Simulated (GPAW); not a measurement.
# How ZnS (Wurtzite-2H) absorbs and reflects light, part 2 of 2

Wanted: where ZnS (Wurtzite-2H) starts to absorb, how strongly, and its refractive index. The cell comes from an older database entry, whose edges can differ from later determinations, mostly by under a per cent.

GPAW 26.7.0; DFT, PBE, plane-wave PAW (GPAW data sets), scalar-relativistic, RPA, optical limit.

So far. Step 2 (Ground state): There is a gap, 2.24 eV on this mesh (points off the mesh can give less), so no carriers' term is needed.

The database entry behind the starting cell differs from later determinations by our own check (about 0.4 % short), so it need not match the best structure at ambient conditions.

## 4. Dielectric function, RPA (continued)

Table of Re ε by photon energy:

| photon energy (eV) | E ∥ x | E ∥ z |
| --- | --- | --- |
| 0 | 5.50 | 5.58 |
| 2 | 6.27 | 6.43 |
| 4 | 7.84 | 8.15 |
| 6 | 2.36 | 0.769 |
| 8 | -0.267 | -0.353 |
| 10 | -0.751 | -0.419 |
| 12 | -0.894 | -0.749 |
| 14 | -0.462 | -0.343 |
| 16 | -0.0729 | -0.119 |
| 18 | 0.227 | 0.197 |
| 20 | 0.302 | 0.303 |
| 22 | 0.422 | 0.431 |
| 24 | 0.480 | 0.493 |
| 26 | 0.555 | 0.552 |
| 28 | 0.602 | 0.594 |
| 30 | 0.640 | 0.631 |
| 32 | 0.662 | 0.670 |
| 34 | 0.698 | 0.704 |
| 36 | 0.745 | 0.744 |

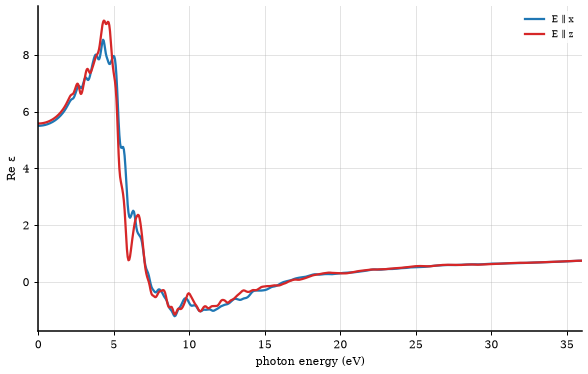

Re ε, plotted against photon energy.

Values under the direct gap are tails of Lorentzian lines. Table of Im ε, E ∥ x by photon energy; read off at these points:

| photon energy (eV) | without local fields | with local fields |
| --- | --- | --- |
| 0.0 | 0 | 0 |
| 2.0 | 0.290 | 0.272 |
| 4.0 | 3.15 | 2.91 |
| 6.0 | 9.28 | 7.65 |
| 6.9 | 9.73 | 6.91 |
| 8.0 | 6.43 | 4.94 |
| 10.0 | 3.26 | 3.11 |
| 12.0 | 1.37 | 1.64 |
| 14.0 | 0.730 | 0.840 |
| 16.0 | 0.482 | 0.532 |
| 18.0 | 0.375 | 0.448 |
| 20.0 | 0.281 | 0.392 |
| 22.0 | 0.211 | 0.293 |
| 24.0 | 0.135 | 0.241 |
| 26.0 | 0.102 | 0.185 |
| 28.0 | 0.0905 | 0.172 |
| 30.0 | 0.0768 | 0.146 |
| 32.0 | 0.0683 | 0.113 |
| 34.0 | 0.0560 | 0.0801 |
| 36.0 | 0.0597 | 0.0700 |

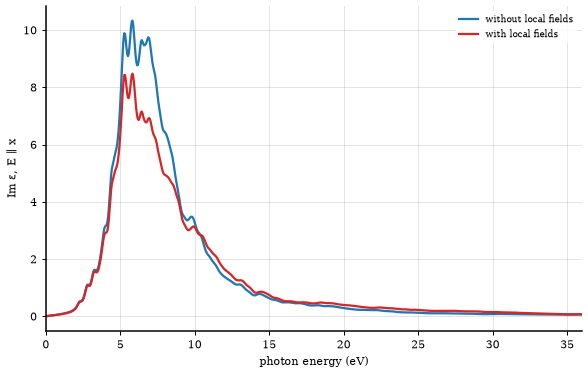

Im ε, E ∥ x against photon energy.

Values under the direct gap are tails of Lorentzian lines. The loss function −Im 1/ε at q → 0 by energy loss; read off at these points:

| energy loss (eV) | E ∥ x | E ∥ z |
| --- | --- | --- |
| 0.00 | 0 | 0 |
| 2.50 | 0.0129 | 0.0163 |
| 5.00 | 0.0613 | 0.0678 |
| 7.50 | 0.170 | 0.176 |
| 10.00 | 0.304 | 0.345 |
| 12.50 | 0.539 | 0.550 |
| 15.00 | 1.17 | 1.18 |
| 16.85 | 2.01 | 1.85 |
| 17.50 | 1.88 | 2.04 |
| 20.00 | 1.60 | 1.56 |
| 22.50 | 1.09 | 1.06 |
| 25.00 | 0.701 | 0.636 |
| 27.50 | 0.487 | 0.514 |
| 30.00 | 0.340 | 0.344 |
| 32.50 | 0.229 | 0.233 |
| 35.00 | 0.126 | 0.141 |

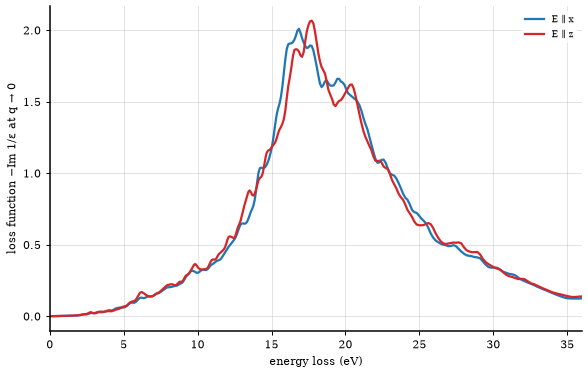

Loss function −Im 1/ε at q → 0 against energy loss.

Table of refractive index n and extinction k by photon energy:

| photon energy (eV) | n, E ∥ x | k, E ∥ x | n, E ∥ z | k, E ∥ z |
| --- | --- | --- | --- | --- |
| 0 | 2.35 | 0 | 2.36 | 0 |
| 5 | 3.01 | 1.06 | 3.02 | 1.34 |
| 10 | 1.11 | 1.40 | 1.11 | 1.28 |
| 15 | 0.502 | 0.736 | 0.579 | 0.705 |
| 20 | 0.631 | 0.311 | 0.642 | 0.330 |
| 25 | 0.733 | 0.150 | 0.758 | 0.149 |
| 30 | 0.805 | 0.0909 | 0.799 | 0.0902 |
| 35 | 0.852 | 0.0392 | 0.853 | 0.0441 |

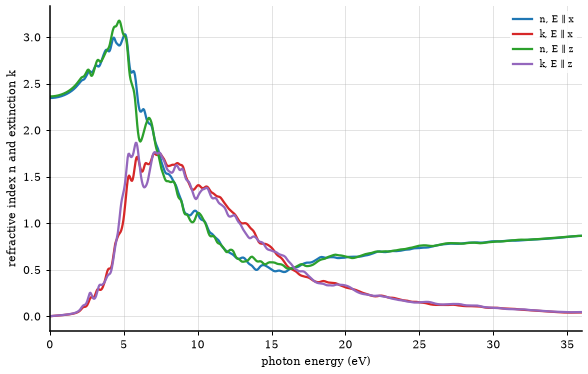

Refractive index n and extinction k, plotted against photon energy.

From ε follow the optical constants at some laser and lamp lines:

| wavelength (nm) | n x | k x | R (%) x | 1/α x | n z | k z | R (%) z | 1/α z |
| --- | --- | --- | --- | --- | --- | --- | --- | --- |
| 1064 | 2.39 | 0.017 | 16.8 | 5.0 µm | 2.41 | 0.018 | 17.1 | 4.7 µm |
| 800 | 2.43 | 0.026 | 17.4 | 2.4 µm | 2.45 | 0.029 | 17.7 | 2.2 µm |
| 532 | 2.55 | 0.100 | 19.1 | 423 nm | 2.58 | 0.119 | 19.6 | 354 nm |
| 450 | 2.63 | 0.198 | 20.4 | 181 nm | 2.60 | 0.250 | 20.2 | 143 nm |
| 405 | 2.68 | 0.225 | 21.2 | 143 nm | 2.68 | 0.194 | 21.0 | 166 nm |
| 248 | 3.01 | 1.055 | 30.0 | 19 nm | 3.02 | 1.342 | 32.8 | 15 nm |
| 193 | 2.20 | 1.626 | 31.7 | 9.4 nm | 2.02 | 1.387 | 26.8 | 11 nm |

Below the direct gap, k and the depth come from the tails of the Lorentzian lines, not from transitions.

Rows near the edge hang on the gap, which this functional as a rule makes too small, and phonon-assisted absorption is left out.

At 1064 nm the birefringence n(z) − n(x) is +0.020: the crystal is uniaxial positive at this level.

## 5. Results

| Item | Value |
| --- | --- |
| electronic dielectric constant ε∞, mean over x, y and z (by symmetry where fewer were run) (RPA) | 5.53 |
| main peak of Im epsilon, first axis | 5.81 eV |
| centre of weight of the strongest loss peak in the window, first axis | 18.1 eV |

In words: At this level (PBE, RPA) ZnS has a mean ε∞ = 5.53 and n = 2.37 at 1550 nm (E ∥ x), and Im ε peaks at 5.8 eV (E ∥ x). On the mesh the gap is 2.24 eV and the least direct gap 2.24 eV. Local fields change the static value along x from 6.19 to 5.50 (-11 %). Distinct maxima of Im ε, read by a parabola through the highest points, lie at 5.29 eV (8.5) and 5.81 eV (8.5) for E ∥ x. The static values by axis are 5.50 (x), 5.58 (z). At 1064 nm the birefringence n(z) − n(x) is +0.020: the crystal is uniaxial positive at this level. Excitons and phonon-assisted transitions are missing; PBE gaps are as a rule too small, which pulls the onset down and ε∞ up. The sum runs over mesh points, so small or evenly spaced maxima can still be ripples of the mesh. In this version of GPAW the matrix elements of the optical limit are incomplete, which can lower ε − 1 by up to a tenth where first-row anions or d states rule, and shift it by more in d metals.

What the underlying runs cost (GPAW, PBE, ZnS, 4 atoms, cutoff 500 eV), all on 1 thread of Arm Neoverse V1, shared host:

| run | k-mesh | local-field cutoff | wall time |
| --- | --- | --- | --- |
| SCF | 9×9×5 | – | 43 s |
| states at fixed density | 12×12×6 | – | 10 min |
| dielectric function | 12×12×6 | 60 eV | 64 s |

Each time is that of one step. Some steps read the files of earlier runs, which need not all be listed here.

[Hosts, paths, dates, database ids (printed as entryN), source tags and the programs' standing remarks are cut or masked in the printed files.]
